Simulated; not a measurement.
# Magnetic order in a calculation of BaMn₂Bi₂

BaMn₂Bi₂ in the tetragonal space group I4/mmm. Collinear spins, PBE. Red arrows stand for moments up, blue ones for moments down; the arrows' direction in space is only a way to draw them. Other atoms are drawn small. Thin lines mark a cell that repeats in the calculation.

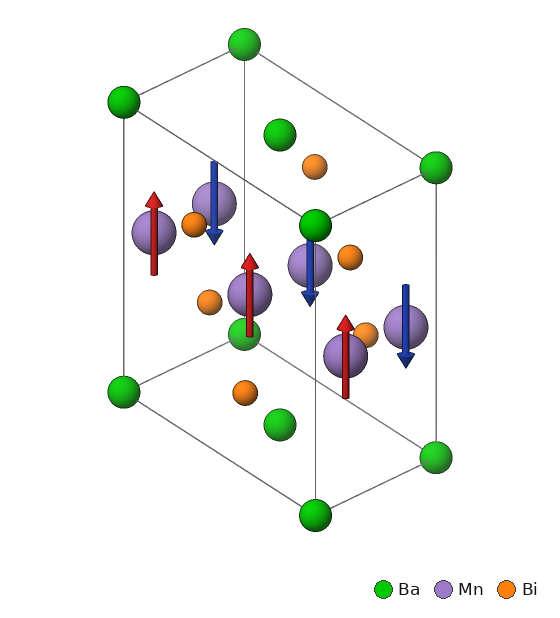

The Mn atoms carry 3.89 μB each, as the program attributes them to the atoms. Counted once each, as many moments point up as down, so the order is antiferromagnetic; the picture shows some atoms more than once. Seen from any one Mn atom, of the 4 Mn at 3.18 Å, 2 are parallel and 2 antiparallel; all four Mn at 4.49 Å are antiparallel; all four Mn at 6.35 Å are parallel. One run doesn't tell whether another order has a lower energy.

Run time: 99 s on 4 threads of Arm Neoverse V1, shared host (SCF, PBE, spin-polarised, BaMn2Bi2, 10 atoms, k-mesh 12×12×6, cutoff 420 eV).
